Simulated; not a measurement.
# EuAs3: which magnetic order is lowest, part 2 of 2

Does EuAs3 prefer parallel or opposed moments?

Plane-wave spin-polarised DFT; first run at PBEsol with U = 6 eV on Eu f; each input names its own settings.

So far, largest site moment (μB): step 2 (run 1 (ferro ++)) 6.88; step 3 (run 2 (antiferro +−)) 6.89.

In doubt: couplings from runs with rigid moments are approximate, which bears on exchange couplings and what follows from them.

## Step 4: Run 3 (antiferro q=(0,0,1/2) +−−+)

Level of this step: PBEsol with U = 6 eV on Eu f; plane-wave spin-polarised DFT, collinear, default PAW files, self-consistent single point.

Wavevectors q are in fractions of the reciprocal vectors of the first cell as typed.

The cell is doubled to 16 atoms to hold this order.

input.yaml reads:

```yaml
crystal:
  lattice:
    - [4.696547138, -3.8199438, 0.0]
    - [4.696547138, 3.8199438, 0.0]
    - [-4.3377688956, 0.0, 10.6779561684]
  atoms:
    - { symbol: Eu, position: [0.83491374, 0.83491374, 0.33426787], spin: 7.0 }
    - { symbol: Eu, position: [0.83491374, 0.83491374, 0.83426787], spin: -7.0 }
    - { symbol: Eu, position: [0.16508626, 0.16508626, 0.16573213], spin: -7.0 }
    - { symbol: Eu, position: [0.16508626, 0.16508626, 0.66573213], spin: 7.0 }
    - { symbol: As, position: [0.50797848, 0.50797848, 0.1101823] }
    - { symbol: As, position: [0.50797848, 0.50797848, 0.6101823] }
    - { symbol: As, position: [0.49202152, 0.49202152, 0.3898177] }
    - { symbol: As, position: [0.49202152, 0.49202152, 0.8898177] }
    - { symbol: As, position: [0.63434257, 0.08973435, 0.09938415] }
    - { symbol: As, position: [0.63434257, 0.08973435, 0.59938415] }
    - { symbol: As, position: [0.08973435, 0.63434257, 0.09938415] }
    - { symbol: As, position: [0.08973435, 0.63434257, 0.59938415] }
    - { symbol: As, position: [0.36565743, 0.91026565, 0.40061585] }
    - { symbol: As, position: [0.36565743, 0.91026565, 0.90061585] }
    - { symbol: As, position: [0.91026565, 0.36565743, 0.40061585] }
    - { symbol: As, position: [0.91026565, 0.36565743, 0.90061585] }
magnetization:
  spin_polarized: true
kpoints:
  mp_grid: { grid: [8, 8, 4] }
hamiltonian:
  xc: pbesol
  hubbard:
    sites: [{ species: Eu, l: f, u_eff: 6.0 }]
    projectors: ortho-atomic
scf:
  occupations: { method: fermi_dirac, width: 0.15 }
  lower_state_search: "off"
checkpoint:
  write: ground.run
  compress: false
  write_wavefunctions: false
  write_every: 100000
```

Run with:

```
dft run input.yaml --threads 4 --pin off --max-ram 15360MiB --backend cpu --events-out ev --progress --plain --runs-dir out
```

Numbers of over 12 decimals in the logs are rounded to 6 here.

Log:

```text
[...]
Crystal: 16 atoms, lattice volume = 383.137 Å³
Basis set: ecut = 420 eV, 7489 PW (Γ)
Bands: 166, of which v1, the nominal top of the filled ones, is band 124 counted from 1 (123 counted from 0)
Symmetry: 4 space group operations
[...]
k-points: 78 of 256
[...]
Starting moments: Σ|m| = 28 μB on 4 of 16 sites
[...]
k-point 1 ↑: bands = [... 120 lower, 9.7149, 9.8716, 11.0409, 11.2508, 11.3843, 11.5860, 11.7242, 12.1965, ... 41 higher]
  k-point 2 ↑: bands = [... 120 lower, 9.7477, 9.7655, 11.2352, 11.3466, 11.3518, 11.5301, 12.3349, 12.4326, ... 41 higher]
  k-point 77 ↓: bands = [... 120 lower, 9.9442, 10.0147, 10.3181, 10.3784, 10.9655, 11.0332, 11.8651, 11.8960, ... 41 higher]
Occupation matrices written to <dir>
[key lines of the parts left out:]
SCF converged after 16 iterations (14 of them on 166 bands)
Magnetization: 0.0000 μB (124.0000 up, 124.0000 down)
Free energy (F): -92422.953936 eV
Fermi energy:    11.041160 eV
```

Elapsed: 5 min, on 4 threads of Arm Neoverse V1, shared host; peak memory 7.3 GiB; 20 min of CPU time.

Site moment by atom:

```csv
atom,site moment (μB)
Eu1,6.88
Eu2,-6.88
Eu3,-6.88
Eu4,6.88
As5,-0.01
As6,0.01
As7,0.01
As8,-0.01
As9,0.01
As10,-0.01
As11,0.01
As12,-0.01
As13,-0.01
As14,0.01
As15,-0.01
As16,0.01
```

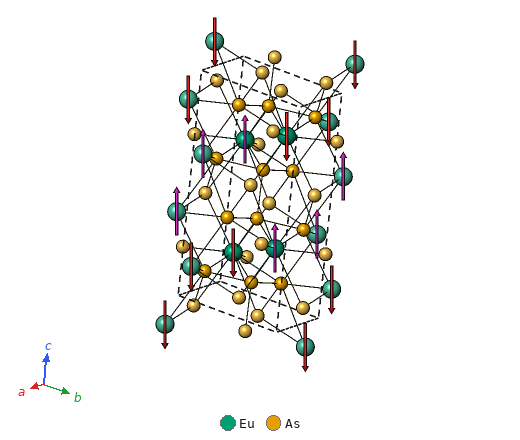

Site moment as arrows, the longest 6.88 μB. Up and down stand for the sign. Arrows give size and sign along the axis of quantisation, drawn up and down the page. The two directions have two colours. Some periodic images of atoms are drawn too.

The run ends antiferromagnetic, with moments up to 6.88 μB, 0.366 meV an atom above the first run in free energy.

## Step 5: Order 4, typed as antiferro q=(1/2,1/2,0) +−−+

The cell is doubled to 16 atoms to hold this order.

This run holds the same structure in another cell (a 6.054 → 12.108 Å, b 6.054 → 9.393 Å, c 11.525 → 5.763 Å, α 107.0 → 112.1°, γ 78.2 → 39.1°).

input.yaml, the sections that differ from step 4:

```yaml
crystal:
  lattice:
    - [9.393094276, -7.6398876, 0.0]
    - [9.393094276, 0.0, 0.0]
    - [-2.1688844478, 0.0, 5.3389780842]
  atoms:
    - { symbol: Eu, position: [0.0, 0.83491374, 0.66853574], spin: 7.0 }
    - { symbol: Eu, position: [0.5, 0.83491374, 0.66853574], spin: -7.0 }
    - { symbol: Eu, position: [0.0, 0.16508626, 0.33146426], spin: -7.0 }
    - { symbol: Eu, position: [0.5, 0.16508626, 0.33146426], spin: 7.0 }
    - { symbol: As, position: [0.0, 0.50797848, 0.2203646] }
    - { symbol: As, position: [0.5, 0.50797848, 0.2203646] }
    - { symbol: As, position: [0.0, 0.49202152, 0.7796354] }
    - { symbol: As, position: [0.5, 0.49202152, 0.7796354] }
    - { symbol: As, position: [0.27230411, 0.08973435, 0.1987683] }
    - { symbol: As, position: [0.77230411, 0.08973435, 0.1987683] }
    - { symbol: As, position: [0.72769589, 0.63434257, 0.1987683] }
    - { symbol: As, position: [0.22769589, 0.63434257, 0.1987683] }
    - { symbol: As, position: [0.72769589, 0.91026565, 0.8012317] }
    - { symbol: As, position: [0.22769589, 0.91026565, 0.8012317] }
    - { symbol: As, position: [0.27230411, 0.36565743, 0.8012317] }
    - { symbol: As, position: [0.77230411, 0.36565743, 0.8012317] }
kpoints:
  mp_grid: { grid: [4, 8, 8] }
# magnetization, hamiltonian, scf, checkpoint: as in step 4
```

Log:

```text
band count auto-derived: 169, from the close of a first SCF at 166 (N_el = 248.0; filled up to band 124; 166 by the electrons, moments and atoms)
Engine: dft, aarch64-unknown-linux-gnu
Pseudopotentials: kind: paw
Pseudopotential: Eu, paw, valence charge 17, recommended cutoff 420 eV (normal), Eu.paw
Pseudopotential: As, paw, valence charge 15, recommended cutoff 420 eV (normal), As.paw
[...]
preconditioner: auto → Kerker (q_TF=auto, 2.538 Å⁻¹)  [metal: Δε(μ)=0.045 eV  Ē_g=11.798 eV  σ=0.150 eV  W_gap=0.08  n_scr=104 (ndim 8)  ℏωp=20.8 eV  f_vac=0.000  D(μ)=2.56/eV (n_scr^D=8)]
spin=Collinear: Kerker preconditioning applied to the charge; magnetization (m = ρ↑ − ρ↓) channel mixes plain (no charge-response kernel on spin).
[key lines of the parts left out:]
SCF converged after 14 iterations
Magnetization: 0.0000 μB (124.0000 up, 124.0000 down)
Free energy (F): -92422.964141 eV
Fermi energy:    11.043144 eV
```

The job ended after 9.4 min (4 threads; peak memory 8.3 GiB).

The run was cut off at the time limit after its SCF loop had closed; no result of it is taken.

## Step 6: Order 5, typed as antiferro q=(1/2,1/2,1/2) +−−+

A self-consistent run from these starting moments shows which magnetic state they lead to.

This order needs a doubled cell of 16 atoms.

This run holds the same structure in another cell (a 6.054 → 12.108 Å, b 6.054 → 9.393 Å, c 11.525 → 7.035 Å, α 107.0 → 68.9°, β 107.0 → 51.6°, γ 78.2 → 39.1°).

input.yaml, the sections that differ from step 5:

```yaml
crystal:
  lattice:
    - [9.393094276, -7.6398876, 0.0]
    - [9.393094276, 0.0, 0.0]
    - [2.5276626902, -3.8199438, 5.3389780842]
  atoms:
    - { symbol: Eu, position: [0.66573213, 0.83491374, 0.66853574], spin: 7.0 }
    - { symbol: Eu, position: [0.16573213, 0.83491374, 0.66853574], spin: -7.0 }
    - { symbol: Eu, position: [0.83426787, 0.16508626, 0.33146426], spin: -7.0 }
    - { symbol: Eu, position: [0.33426787, 0.16508626, 0.33146426], spin: 7.0 }
    - { symbol: As, position: [0.8898177, 0.50797848, 0.2203646] }
    - { symbol: As, position: [0.3898177, 0.50797848, 0.2203646] }
    - { symbol: As, position: [0.6101823, 0.49202152, 0.7796354] }
    - { symbol: As, position: [0.1101823, 0.49202152, 0.7796354] }
    - { symbol: As, position: [0.17291996, 0.08973435, 0.1987683] }
    - { symbol: As, position: [0.67291996, 0.08973435, 0.1987683] }
    - { symbol: As, position: [0.62831174, 0.63434257, 0.1987683] }
    - { symbol: As, position: [0.12831174, 0.63434257, 0.1987683] }
    - { symbol: As, position: [0.32708004, 0.91026565, 0.8012317] }
    - { symbol: As, position: [0.82708004, 0.91026565, 0.8012317] }
    - { symbol: As, position: [0.87168826, 0.36565743, 0.8012317] }
    - { symbol: As, position: [0.37168826, 0.36565743, 0.8012317] }
# magnetization, kpoints, hamiltonian, scf, checkpoint: as in step 5
```

Log:

```text
[...]
Crystal: 16 atoms, lattice volume = 383.137 Å³
Basis set: ecut = 420 eV, 7487 PW (Γ)
Bands: 166, of which v1, the nominal top of the filled ones, is band 124 counted from 1 (123 counted from 0)
Symmetry: 4 space group operations
[...]
k-points: 78 of 256
[...]
Starting moments: Σ|m| = 28 μB on 4 of 16 sites
[...]
k-point 1 ↑: bands = [... 120 lower, 9.8650, 10.0772, 10.1634, 11.0404, 11.1415, 11.4522, 11.8043, 12.1712, ... 41 higher]
  k-point 2 ↑: bands = [... 120 lower, 9.7401, 9.9822, 10.3458, 11.0005, 11.2927, 11.4420, 11.8858, 12.3011, ... 41 higher]
  k-point 77 ↓: bands = [... 120 lower, 9.8310, 9.8513, 10.3403, 10.6229, 11.1851, 11.3238, 11.5364, 11.5627, ... 41 higher]
Occupation matrices written to <dir>
[key lines of the parts left out:]
SCF converged after 17 iterations (15 of them on 166 bands)
Magnetization: -0.0000 μB (124.0000 up, 124.0000 down)
Free energy (F): -92422.975973 eV
Fermi energy:    11.047075 eV
```

Wall time 8.8 min (4 threads); peak memory 7.7 GiB; 35 min of CPU time.

The run ends antiferromagnetic, with moments up to 6.89 μB, 1.01 meV an atom below the first run in free energy.

## Step 7: Energies of the orders

Lowest of the starts tried; no proof of the ground state. Ranking, by row:

```csv
typed order,final state,order kept,energy over the lowest (meV an atom),energy (meV a magnetic atom),largest moment (μB),net moment (μB a cell),atoms
"antiferro q=(1/2,1/2,1/2) +--+",antiferromagnetic,yes,0,0,6.891,0,16
ferro ++,ferromagnetic,yes,1.012,4.047,6.881,14,8
antiferro +-,antiferromagnetic,yes,1.161,4.644,6.885,0,8
"antiferro q=(0,0,1/2) +--+",antiferromagnetic,yes,1.377,5.509,6.881,0,16
```

## Step 8: Against a Heisenberg model

Couplings from a run on the lowest state (rigid moments), the nearest shells, then any above a tenth of the largest J:

```csv
pair,distance (Å),mean J (meV),range within the shell (meV)
Eu–Eu,3.91,0.994,0
Eu–Eu,4.23,0.116,0
Eu–Eu,4.31,0.200,0
Eu–Eu,5.76,0.00656,0
Eu–Eu,5.84,-0.0151,0
Eu–Eu,6.03,-0.221,0
Eu–Eu,6.05,-0.296,0
Eu–Eu,7.03,0.00558,0
```

With E = −Σ J e·e over ordered pairs, summed pair by pair out to 11.79 Å, the orders cost (meV a magnetic atom):

```csv
typed order,self-consistent,from the couplings
"antiferro q=(1/2,1/2,1/2) +--+",0.0,0.0
ferro ++,4.0,3.5
antiferro +-,4.6,4.8
"antiferro q=(0,0,1/2) +--+",5.5,4.5
```

## Step 9: What came out

```
lowest state found                : antiferromagnetic (typed antiferro q=(1/2,1/2,1/2) +−−+)
largest site moment in that state : 6.89 μB
net moment a cell in that state   : 0 μB
next state                        : ferromagnetic, 4.05 meV a magnetic atom higher
```

Of the runs that finished, the antiferromagnetic state from the start «antiferro q=(1/2,1/2,1/2) +−−+» lies lowest, with moments up to 6.89 μB, 4.0 meV a magnetic atom below the next, a ferromagnetic state. The moments on Eu change by no more than 1 % between the orders, so they keep their size. The couplings rank the orders otherwise than the self-consistent runs; why was not tested. Not in the ranking, since the run did not finish: «antiferro q=(1/2,1/2,0) +−−+».

**Limits.** Only free energies at a smearing of 0.15 eV are compared; with states at the Fermi level the differences shift at zero width. Only 4 distinct collinear end states were compared; further patterns, canted and longer-period orders are not in the ranking. The cell is a computed entry of a database, at its computed volume; whether it is the phase that this substance takes at low temperature was not checked, so the results belong to this structure alone. The program's own search for lower states was off in the run that this rests on. The 4f shell is half filled, so it carries no orbital moment to first order.

[Logs and program files are shortened in this print: banners, set-up blocks, solver, clock and traceback lines can be left out without a mark of their own.]

[Logs are printed without paths, hosts, clocks, repeated set-up lines and the standing remarks that a program may print on its own settings, such as how far it seeks lower states.]

[Hosts, paths, dates, database ids (printed as entryN), source tags and the programs' standing remarks are cut or masked in the printed files.]

[Where a cell is said to come from a database of computed structures, the database is the Materials Project.]
